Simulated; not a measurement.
## The substitutional impurity Ni_C in C (Fd-3m) at charge +1

Wanted: the geometry of Ni_C at charge +1 in C (Fd-3m), and the states that it brings. We take a cell of 128 host atoms with 1 C taken out and 1 Ni put in.

Program: an electronic-structure code. Level of theory: plane-wave PAW DFT, PBEsol; relaxation and single points of a defect supercell at fixed charge in a uniform background. Results are calculated unless marked as measured.

### 1. The starting structure

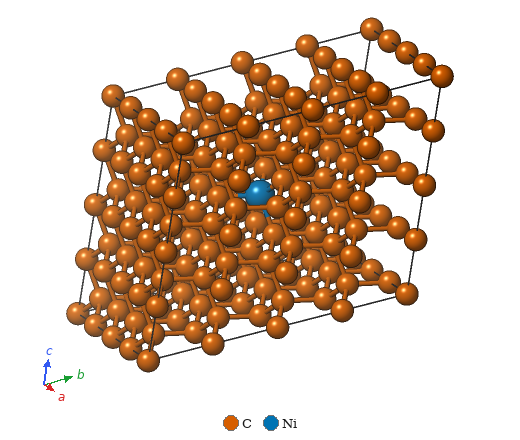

Start, viewed slightly off an axis; carbon orange, nickel blue. Bonds to atoms that aren't drawn are left out. Some periodic images of atoms are drawn too.

The cell holds 128 atoms: 127 C and 1 Ni. Cell: a = 10.052 Å, b = 10.052 Å, c = 10.052 Å, α = 60.0°, β = 60.0°, γ = 60.0°. It derives from C (space group Fd-3m). Nearest the centre at fractional (0.500, 0.500, 0.500): Ni85 at 0.00 Å, C86 at 1.54 Å, C54 at 1.54 Å, C78 at 1.54 Å, C84 at 1.54 Å, C53 at 2.51 Å, C55 at 2.51 Å, C83 at 2.51 Å. The cell carries charge +1.

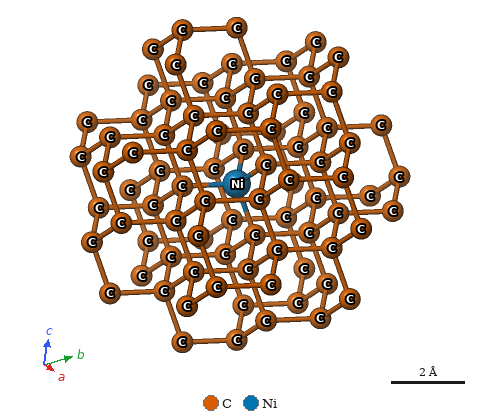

The atoms within 5 Å of the centre.

The host's dielectric constants go in as inputs: 5.87 for the electrons alone, 5.87 with the ions, from a response run on this crystal (DFPT, PBEsol) at that run's own cell.

The cell's shortest repeat is 10.1 Å.

The total moment is held at 1 μB.

### 2. Relaxation, PBEsol

Each atom starts 0.05 Å or so off its site in a random direction: a symmetric start keeps its symmetry, and would miss off-centre moves and Jahn–Teller distortions. Forces are taken at one point at (¼, ¼, ¼). The cell holds 1 electron fewer than the neutral one, with a uniform background that keeps it neutral on the whole. The electron count is odd, so at least one spin is unpaired; this run locks the moment at 1 μB.

Input file qp1_M1.relax/input.yaml:

```yaml
crystal:
  lattice:
    - [0.0, 1.77688093, 1.77688093]
    - [1.77688093, 0.0, 1.77688093]
    - [1.77688093, 1.77688093, 0.0]
  atoms:
    - { symbol: C, position: [0.0, 0.0, 0.0] }
    - { symbol: C, position: [0.25, 0.25, 0.25] }
  supercell: [4, 4, 4]
  defects: [{ substitution: { at: 84, symbol: Ni } }]
total_charge: 1
basis:
  ecutwfc: 420
  xc_grid: 2
hamiltonian:
  xc: pbesol
  pseudopotentials: { kind: paw, paw: { folder: soft_1 }, xc_functional: pbe }
kpoints:
  mp_grid: { grid: [1, 1, 1], shift: [0.25, 0.25, 0.25] }
magnetization:
  spin_polarized: true
  initial_magnetization: 1
  spin_locking: { lock_magnetization: hard }
scf:
  occupations: { method: fixed }
  max_iter: 60
output:
  forces: true
  charged_corrections: { epsilon: 5.87, static_epsilon: 5.87 }
relax:
  f_tol: 0.02
  max_steps: 80
  random_displacement: { amplitude: 0.05, seed: 2070 }
checkpoint:
  write: "../qp1_M1.relax.run"
  compress: false
  write_wavefunctions: true
  write_every: 100000
```

Started as:

```sh
dft run input.yaml --threads 4 --pin off --max-ram 7536MiB --backend cpu --events-out ev --progress --plain --runs-dir out
```

Numbers of over 12 decimals in the logs are rounded to 6 here.

Output:

```text
[... repeated set-up lines and file paths are left out, and long positions are rounded to six places ...]
Engine: dft, aarch64-unknown-linux-gnu
Pseudopotentials: kind: paw
Pseudopotential: C, paw, valence charge 4, recommended cutoff 420 eV (normal), soft_1/C.paw
Pseudopotential: Ni, paw, valence charge 18, recommended cutoff 420 eV (normal), soft_1/Ni.paw
Functional definition: PBEsol
  exchange = pbesol_x
  correlation = pbesol_c
Crystal: 128 atoms, lattice volume = 718.100 Å³
Basis set: ecut = 420 eV, 14163 PW (Γ), exchange–correlation on 144×144×144 points (8 copies of the dense FFT grid, shifted against one another)
Bands: 391, of which v1, the nominal top of the filled ones, is band 263 counted from 1 (262 counted from 0)
Symmetry: 1 space group operations
k-points: 1
Non-local potential: C, projectors of the file, l = 0: 2, l = 1: 2, l = 2: 1
Non-local potential: Ni, projectors of the file, l = 0: 3, l = 1: 2, l = 2: 3, l = 3: 1
PAW form: soft (Blöchl's): semilocal exchange-correlation on the pseudo side does not see the compensation charge
PAW frozen core: C, regenerated for the run's functional, and the local potential with it (the file was generated under x = pbe(κ = 0.804, μ = 0.219515), c = pbe(β = 0.066725))
PAW frozen core: Ni, regenerated for the run's functional, and the local potential with it (the file was generated under x = pbe(κ = 0.804, μ = 0.219515), c = pbe(β = 0.066725))
PAW one-centre angular grid: C, 110 points (default); XC on 64 Gauss nodes
PAW one-centre angular grid: Ni, 590 points (default); XC on 64 Gauss nodes
Initial density: superposition of atomic densities (chi_scale 0.1, normalization cell, long waves kept (reshape's long-wave potential 0.37 eV rms))
Starting moments: Σ|m| = 1 μB on 128 of 128 sites
Initial wavefunctions: pseudopotential atomic-orbital guess
Functional: x = pbesol(κ = 0.804, μ = 0.123457), c = pbesol(β = 0.046)
SCF iter   1: F=—  HF=-37172.319996 eV  |F-HF|=—  |Δ(HF+E_count)|=         —  Δρ=8.38e-2 (↑8.38e-2 ↓8.30e-2)  dr2=2.19e2  dr2_m=7.88e-3  M=1.000 μB ∫|m|=1.000 μB  β_m=0.30  ethr=3.10e-3  ⟨swp⟩=5.0  Hψ=2622  notcnv=0  defer=252
preconditioner: auto → Resta (q_TF=auto, 2.590 Å⁻¹)  ε∞=4.4  [insulator: Δε(μ)=0.101 eV  Ē_g=17.188 eV  n_scr=180 (ndim 8)  ℏωp=31.5 eV  f_vac=0.000  ε∞_Penn≈4.4]
spin=Collinear: Resta preconditioning applied to the charge; magnetization (m = ρ↑ − ρ↓) channel mixes plain (no charge-response kernel on spin).
SCF iter   2: F=—  HF=-37146.030957 eV  |F-HF|=—  |Δ(HF+E_count)|=    2.63e1  Δρ=6.13e-2 (↑5.69e-2 ↓6.13e-2)  dr2=6.58e1  dr2_m=2.45e-1  M=1.000 μB ∫|m|=1.012 μB  β_m=0.35  ethr=3.10e-3  ⟨swp⟩=4.0  Hψ=1365  notcnv=0  defer=250
SCF iter   3: F=—  HF=-37133.831205 eV  |F-HF|=—  |Δ(HF+E_count)|=    1.22e1  Δρ=3.91e-2 (↑3.91e-2 ↓3.80e-2)  dr2=3.20e1  dr2_m=6.07e-2  M=1.000 μB ∫|m|=1.017 μB  β_m=0.48  ethr=3.10e-3  ⟨swp⟩=4.5  Hψ=1363  notcnv=0  defer=252
SCF iter   4: F=—  HF=-37123.553069 eV  |F-HF|=—  |Δ(HF+E_count)|=    1.03e1  Δρ=1.30e-2 (↑1.18e-2 ↓1.30e-2)  dr2=3.01e0  dr2_m=6.10e-3  M=1.000 μB ∫|m|=1.068 μB  β_m=0.44  ethr=3.10e-3  ⟨swp⟩=3.0  Hψ=1333  notcnv=0  defer=252
SCF iter   5: F=—  HF=-37123.012384 eV  |F-HF|=—  |Δ(HF+E_count)|=   5.41e-1  Δρ=3.55e-3 (↑3.43e-3 ↓3.55e-3)  dr2=3.69e-1  dr2_m=8.58e-4  M=1.000 μB ∫|m|=1.081 μB  β_m=0.72  ethr=5.73e-4  ⟨swp⟩=3.0  Hψ=1070  notcnv=0  defer=253
SCF iter   6: F=—  HF=-37123.088246 eV  |F-HF|=—  |Δ(HF+E_count)|=   7.59e-2  Δρ=1.79e-3 (↑1.70e-3 ↓1.79e-3)  dr2=1.05e-1  dr2_m=1.13e-4  M=1.000 μB ∫|m|=1.083 μB  β_m=0.76  ethr=7.02e-5  ⟨swp⟩=3.0  Hψ=967  notcnv=0  defer=253
SCF iter   7: F=—  HF=-37123.081073 eV  |F-HF|=—  |Δ(HF+E_count)|=   7.17e-3  Δρ=5.48e-4 (↑4.59e-4 ↓5.48e-4)  dr2=1.96e-2  dr2_m=6.62e-5  M=1.000 μB ∫|m|=1.082 μB  β_m=0.73  ethr=2.00e-5  ⟨swp⟩=2.5  Hψ=781  notcnv=0  defer=253
SCF iter   8: F=—  HF=-37123.078606 eV  |F-HF|=—  |Δ(HF+E_count)|=   2.47e-3  Δρ=2.68e-4 (↑2.39e-4 ↓2.68e-4)  dr2=3.83e-3  dr2_m=3.26e-5  M=1.000 μB ∫|m|=1.083 μB  β_m=0.83  ethr=3.73e-6  ⟨swp⟩=3.0  Hψ=703  notcnv=0  defer=253
SCF iter   9: F=—  HF=-37123.077331 eV  |F-HF|=—  |Δ(HF+E_count)|=   1.27e-3  Δρ=1.25e-4 (↑1.14e-4 ↓1.25e-4)  dr2=9.65e-4  dr2_m=1.27e-5  M=1.000 μB ∫|m|=1.083 μB  β_m=0.80  ethr=7.29e-7  ⟨swp⟩=2.0  Hψ=807  notcnv=0  defer=252
SCF iter  10: F=—  HF=-37123.077151 eV  |F-HF|=—  |Δ(HF+E_count)|=   1.81e-4  Δρ=6.14e-5 (↑6.14e-5 ↓5.78e-5)  dr2=8.22e-5  dr2_m=3.16e-7  M=1.000 μB ∫|m|=1.084 μB  β_m=0.80  ethr=1.84e-7  ⟨swp⟩=2.5  Hψ=1065  notcnv=0  defer=253
SCF iter  11: F=—  HF=-37123.077140 eV  |F-HF|=—  |Δ(HF+E_count)|=   1.08e-5  Δρ=1.52e-5 (↑1.52e-5 ↓1.11e-5)  dr2=3.31e-6  dr2_m=7.75e-8  M=1.000 μB ∫|m|=1.084 μB  β_m=0.87  ethr=1.90e-9  ⟨swp⟩=2.5  Hψ=2134  notcnv=0
SCF iter  12: F=-37123.077139 eV  HF=-37123.077139 eV  |F-HF|=3.60e-7  |Δ(HF+E_count)|=   3.45e-7  Δρ=5.04e-6 (↑3.93e-6 ↓5.04e-6)  dr2=3.56e-7  dr2_m=5.65e-9  M=1.000 μB ∫|m|=1.085 μB  ethr=6.31e-10  ⟨swp⟩=3.0  Hψ=1832  notcnv=0
SCF 1 converged in 12 iterations: F = -37123.077139 eV  dr2 = 3.56e-7
  greatest PAW one-centre occupation: 1.002 electrons in one spin orbital (limit 2), on the Ni atom at site 84 (counted from 0), in its partial waves of l = 1
relax step   1: F+E_penalty+E_count = -37123.07713904 eV  Δ(F+E_penalty+E_count) = +0.000e0 eV  max|allowed force component| = 1.167e1 eV/Å  Δτ_max = 0.0000 Å  (12 SCF iters, dr2 threshold 1.00e-5 eV, accepted)
[... the SCF cycles and remarks between the steps are left out from here to the last step ...]
relax step   2: F+E_penalty+E_count = -37132.62723774 eV  Δ(F+E_penalty+E_count) = -9.550e0 eV  max|allowed force component| = 5.786e0 eV/Å  Δτ_max = 0.1157 Å  (7 SCF iters, dr2 threshold 1.00e-4 eV, accepted)
relax step   3: F+E_penalty+E_count = -37135.46004502 eV  Δ(F+E_penalty+E_count) = -2.833e0 eV  max|allowed force component| = 1.928e0 eV/Å  Δτ_max = 0.2000 Å  (8 SCF iters, dr2 threshold 1.00e-4 eV, accepted)
relax step   4: F+E_penalty+E_count = -37135.68561771 eV  Δ(F+E_penalty+E_count) = -2.256e-1 eV  max|allowed force component| = 8.639e-1 eV/Å  Δτ_max = 0.1577 Å  (8 SCF iters, dr2 threshold 1.00e-4 eV, accepted)
relax step   5: F+E_penalty+E_count = -37135.66522775 eV  Δ(F+E_penalty+E_count) = +2.039e-2 eV  max|allowed force component| = 6.941e-1 eV/Å  Δτ_max = 0.0708 Å  (7 SCF iters, dr2 threshold 8.29e-5 eV, rejected (line search))
relax step   6: F+E_penalty+E_count = -37135.74456594 eV  Δ(F+E_penalty+E_count) = -5.895e-2 eV  max|allowed force component| = 8.179e-2 eV/Å  Δτ_max = 0.0346 Å  (9 SCF iters, accepted)
relax step   7: F+E_penalty+E_count = -37135.74585241 eV  Δ(F+E_penalty+E_count) = -1.286e-3 eV  max|allowed force component| = 2.842e-2 eV/Å  Δτ_max = 0.0063 Å  (7 SCF iters, dr2 threshold 4.18e-7 eV, accepted)
relax step   8: F+E_penalty+E_count = -37135.74600623 eV  Δ(F+E_penalty+E_count) = -1.538e-4 eV  max|allowed force component| = 2.227e-2 eV/Å  Δτ_max = 0.0010 Å  (7 SCF iters, accepted)
relax step   9: F+E_penalty+E_count = -37135.74589300 eV  Δ(F+E_penalty+E_count) = +1.132e-4 eV  max|allowed force component| = 5.973e-2 eV/Å  Δτ_max = 0.0063 Å  (8 SCF iters, rejected (line search))
SCF iter   1: F=—  HF=-37135.746906 eV  |F-HF|=—  |Δ(HF+E_count)|=         —  Δρ=2.35e-4 (↑2.35e-4 ↓1.37e-4)  dr2=4.50e-4  dr2_m=7.42e-5  M=1.000 μB ∫|m|=1.099 μB  β_m=0.30  ethr=1.31e-6  ⟨swp⟩=5.0  Hψ=1481  notcnv=0  defer=253
SCF iter   2: F=—  HF=-37135.746828 eV  |F-HF|=—  |Δ(HF+E_count)|=   7.78e-5  Δρ=1.51e-4 (↑1.51e-4 ↓9.40e-5)  dr2=1.46e-4  dr2_m=3.44e-5  M=1.000 μB ∫|m|=1.099 μB  β_m=0.53  ethr=8.57e-8  ⟨swp⟩=2.0  Hψ=891  notcnv=0  defer=240
SCF iter   3: F=—  HF=-37135.746824 eV  |F-HF|=—  |Δ(HF+E_count)|=   4.47e-6  Δρ=3.42e-5 (↑3.42e-5 ↓2.60e-5)  dr2=6.55e-6  dr2_m=2.59e-6  M=1.000 μB ∫|m|=1.099 μB  β_m=0.63  ethr=2.78e-8  ⟨swp⟩=2.0  Hψ=1067  notcnv=0  defer=240
SCF iter   4: F=—  HF=-37135.746142 eV  |F-HF|=—  |Δ(HF+E_count)|=   6.82e-4  Δρ=3.02e-5 (↑2.66e-5 ↓3.02e-5)  dr2=1.58e-5  dr2_m=1.97e-7  M=1.000 μB ∫|m|=1.099 μB  β_m=0.63  ethr=1.25e-9  ⟨swp⟩=3.0  Hψ=1128  notcnv=0  defer=240
SCF iter   5: F=—  HF=-37135.746141 eV  |F-HF|=—  |Δ(HF+E_count)|=   1.31e-6  Δρ=1.23e-5 (↑1.07e-5 ↓1.23e-5)  dr2=2.40e-6  dr2_m=1.00e-7  M=1.000 μB ∫|m|=1.099 μB  β_m=0.62  ethr=1.25e-9  ⟨swp⟩=3.0  Hψ=1128  notcnv=0  defer=240
SCF iter   6: F=—  HF=-37135.746141 eV  |F-HF|=—  |Δ(HF+E_count)|=   1.68e-7  Δρ=2.78e-6 (↑2.78e-6 ↓2.42e-6)  dr2=1.02e-7  dr2_m=1.47e-8  M=1.000 μB ∫|m|=1.099 μB  β_m=0.75  ethr=4.58e-10  ⟨swp⟩=2.0  Hψ=1059  notcnv=0  defer=240
iter 7 did not close the SCF: its close was put off for a magnetic moment that had not settled (scf_convergence_deferred on its scf_iter line)
SCF iter   7: F=-37135.746141 eV  HF=-37135.746141 eV  |F-HF|=2.61e-9  |Δ(HF+E_count)|=   1.68e-9  Δρ=6.29e-7 (↑6.29e-7 ↓5.11e-7)  dr2=4.22e-9  dr2_m=9.18e-10  M=1.000 μB ∫|m|=1.099 μB  β_m=0.83  ethr=1.90e-11  ⟨swp⟩=3.5  Hψ=1858  notcnv=0
SCF iter   8: F=-37135.746141 eV  HF=-37135.746141 eV  |F-HF|=4.37e-11  |Δ(HF+E_count)|=  3.27e-10  Δρ=9.56e-8 (↑9.56e-8 ↓9.34e-8)  dr2=9.89e-11  dr2_m=3.51e-11  M=1.000 μB ∫|m|=1.099 μB  ethr=1.00e-12  ⟨swp⟩=1.0  Hψ=1857  notcnv=0
SCF 10 converged in 8 iterations: F = -37135.746141 eV  dr2 = 9.89e-11
relax step  10: F+E_penalty+E_count = -37135.74614052 eV  Δ(F+E_penalty+E_count) = -1.343e-4 eV  max|allowed force component| = 1.473e-2 eV/Å  Δτ_max = 0.0031 Å  (8 SCF iters, accepted)
NSCF: frozen V_eff on 1 k-points
the band table was solved once a step of the walk had ended and its energy, with any forces and stress, was formed, with the checks that follow a solve (3411 applications of the Hamiltonian). They found nothing against the state; [...]
SCF converged after 8 iterations
Stability checked in part: among states of this total moment the steps that led to this state did not find it unstable. No probe was made; neither looks for a lower state of another moment (fixed_total_moment; see scf.lower_state_search)
Magnetization: 1.0000 μB (263.0000 up, 262.0000 down)
Absolute magnetization: 1.1020 μB (∫|ρ↑−ρ↓|, with the PAW one-centre terms)
Spin contamination: 0.0017 ħ² per cell (⟨S²⟩ above its minimum at these occupations)
Per-site moments (μB) at R_I (Å): [(-4.216117694889067e-5, 0.634171), (0.000127703, 0.634177), (4.3004874740430836e-5, 0.633894), [... 125 left out ...]
Free energy (F): -37135.746141 eV
Harris-Foulkes:  -37135.746141 eV  (|F-HF|=4.37e-11)
Internal energy: -37135.746141 eV  (E = F + TS)
E sigma→0 (E₀):  -37135.746141 eV
Fermi energy:    14.857618 (↑ 14.857618, ↓ 13.348975) eV
--- Per-component energies (eV) ---
  E_band       = 1958.692231
  E_kinetic    = 11783.981967
  E_local      = -11470.999589  (includes V_loc(G=0)·N_el)
  E_nonlocal   = 2806.710425
  E_hartree    = 4022.768635
  E_xc         = -6135.477828
  E_vxc        = -7607.522258  (∫ρ·V_xc dr)
  E_paw        = -13829.919442  (= ΣΔE_a)
  E_vpaw       = -1599.019368  (= ΣTr[D̂ρ^β])
  E_aug_tail   = 0.003493  (compensation charges beyond the density's cutoff)
  E_ewald      = -24315.690852
  E_core_change = 2.877051  (= ΣΔE_core)
  E_smearing   = -0.000000  (= −TS)
  E_closure    = -0.000000  (closes the sum)
  E_deformation_potential = 22.051288  (in the stress; not in F)
  Σ components = -37135.746141   (vs F -37135.746141, Δ=0.00e0)
--- Forces (eV/Å), atoms counted from 1 ---
  atom   1  C     -0.00011012    -0.00020938    -0.00016044
  atom   2  C      0.00010547     0.00002876    -0.00028950
  [... 50 atoms left out ...]
  atom  53  C     -0.00663838    -0.00437372    -0.00760023
  atom  54  C      0.00259044    -0.00256213    -0.00789639
  atom  55  C      0.00060654     0.00079290    -0.00178989
  [... 5 atoms left out ...]
  atom  61  C     -0.00036169     0.00166112     0.00140374
  [... 16 atoms left out ...]
  atom  78  C     -0.00039538     0.00180564    -0.01010020
  atom  79  C      0.00089481     0.00003255    -0.00028386
  [... 4 atoms left out ...]
  atom  84  C      0.01146399     0.00935330     0.00983079
  atom  85  Ni     0.00252474     0.00307766    -0.00279095
  atom  86  C     -0.00992315    -0.00635118     0.01472768
  atom  87  C     -0.00032087    -0.00022804    -0.00081108
  [... 41 atoms left out ...]
  max |Σ_I F_I| component: 5.00e-6 eV/Å
--- Charged-cell corrections in eV (Makov–Payne, q = +1.000 e, ε = 5.870) ---
  F (periodic)     = -37135.746141  (uncorrected; the corrections below are reported, never added to it)
  E_corr1          = +0.395605  (monopole, q²α_M/2εL)
  F Makov-Payne    = -37135.350536  (F + E_corr1; no measured alignment; for a localised charge, not one spread in a band: unchecked)
  no potential alignment in this run, which stands beside a crystal: run the host's input off dft write-host-input, and read the two finished runs by dft place-levels (neither reads a slab, a wire or a sheet, whose cell leaves a vacuum)
--- Band table (eV) ---
  k-point 0 ↑: bands = ["-90.2862", "-50.9105", "-50.9094", "-50.8159", [... 383 left out ...] "24.5383", "24.6739", "24.6743", "24.7023"]
  k-point 0 ↓: bands = ["-89.9939", "-50.7227", "-50.6958", "-50.3553", [... 383 left out ...] "24.5440", "24.6804", "24.6810", "24.7054"]
--- Relaxed structure (10 steps of the walk, 8 accepted, 0 SCFs on fresh bases) ---
  F+E_penalty+E_count = -37135.74614052 eV   max|allowed force component| = 1.473e-2 eV/Å
  atoms:
    - { symbol: C, position: [-7.386545207200827e-5, -0.000526, 0.000481] }
    - { symbol: C, position: [0.062465, 0.062007, 0.062974] }
    [... 50 atoms left out ...]
    - { symbol: C, position: [0.246927, 0.499496, 0.500336] }
    - { symbol: C, position: [0.288508, 0.568651, 0.569469] }
    - { symbol: C, position: [0.248971, 0.499168, 0.751965] }
    [... 5 atoms left out ...]
    - { symbol: C, position: [0.248836, 0.751137, 0.500073] }
    [... 16 atoms left out ...]
    - { symbol: C, position: [0.569114, 0.287971, 0.569431] }
    - { symbol: C, position: [0.499617, 0.248511, 0.751945] }
    [... 4 atoms left out ...]
    - { symbol: C, position: [0.568930, 0.568438, 0.288077] }
    - { symbol: Ni, position: [0.503083, 0.502505, 0.502140] }
    - { symbol: C, position: [0.573370, 0.573022, 0.574960] }
    - { symbol: C, position: [0.500979, 0.500555, 0.754395] }
    [... 41 atoms left out ...]
```

Elapsed: 6.7 min, on 4 threads of Arm Neoverse V1, shared host; peak memory 3.4 GiB.

Step by step:

```tsv
step	energy less that of the first step (eV)	largest force component (eV/Å)
1	0.0000	11.6747
2	-9.5501	5.7860
3	-12.3829	1.9278
4	-12.6085	0.8639
5	-12.5881	0.6941
6	-12.6674	0.0818
7	-12.6687	0.0284
8	-12.6689	0.0223
9	-12.6688	0.0597
10	-12.6690	0.0147
```

Relaxation steps 5, 9 were tried and not accepted.

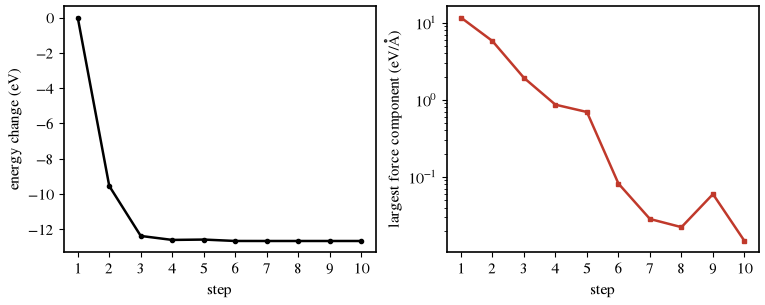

Energy and largest force along the relaxation.

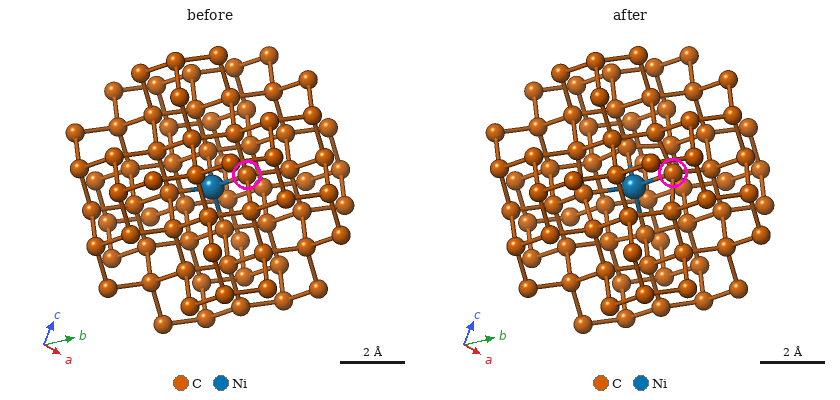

Before and after: the atoms that start within 5 Å of the centre. C86, which moves most, is ringed if it is among them.

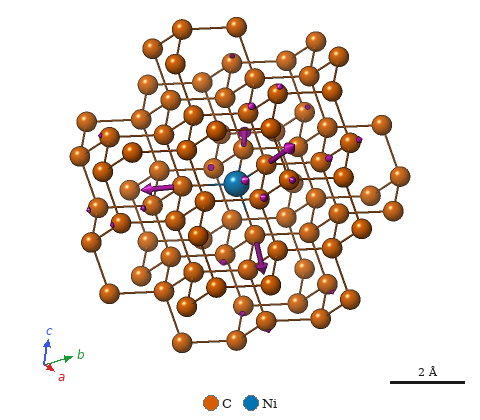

Displacements in the relaxation from the typed sites near the centre, exaggerated, the mean shift taken out; the longest in the cell stands for 0.28 Å.

The atoms that moved most (Å, from the sites as typed, ahead of the random displacement, the mean shift of all atoms taken out):

```tsv
atom	dx	dy	dz	length
C86	0.162	0.162	0.155	0.277
C84	-0.132	-0.132	0.091	0.208
C78	-0.126	0.092	-0.125	0.200
C54	0.092	-0.125	-0.124	0.199
Ni85	0.032	0.033	0.043	0.063
C87	0.034	0.034	0.014	0.050
C93	0.032	0.015	0.030	0.047
C117	0.015	0.032	0.030	0.046
```

The largest force component ends at 0.0147 eV/Å, within the tolerance of 0.02 eV/Å. The energy fell by 12.67 eV, counted from the randomly displaced start.

Neighbours of Ni85 at the end:

```tsv
atom	distance (Å)
C86	1.753
C84	1.759
C78	1.763
C54	1.763
C117	2.503
C93	2.505
C87	2.515
C115	2.520
C91	2.520
C109	2.527
C61	2.528
C79	2.533
C55	2.533
```

(Continued in part 2 of 2.)

[Logs are printed without paths, hosts, clocks, repeated set-up lines and the standing remarks that a program may print on its own settings, such as how far it seeks lower states.]

[Hosts, paths, dates, database ids (printed as entryN), source tags and the programs' standing remarks are cut or masked in the printed files.]

[A defect's name tells the site on which it was built; relaxed atoms can leave that site.]

[For some hosts the program warned that the k-mesh of the response run may be too coarse for force constants and the static dielectric constant; such warnings are not shown here.]
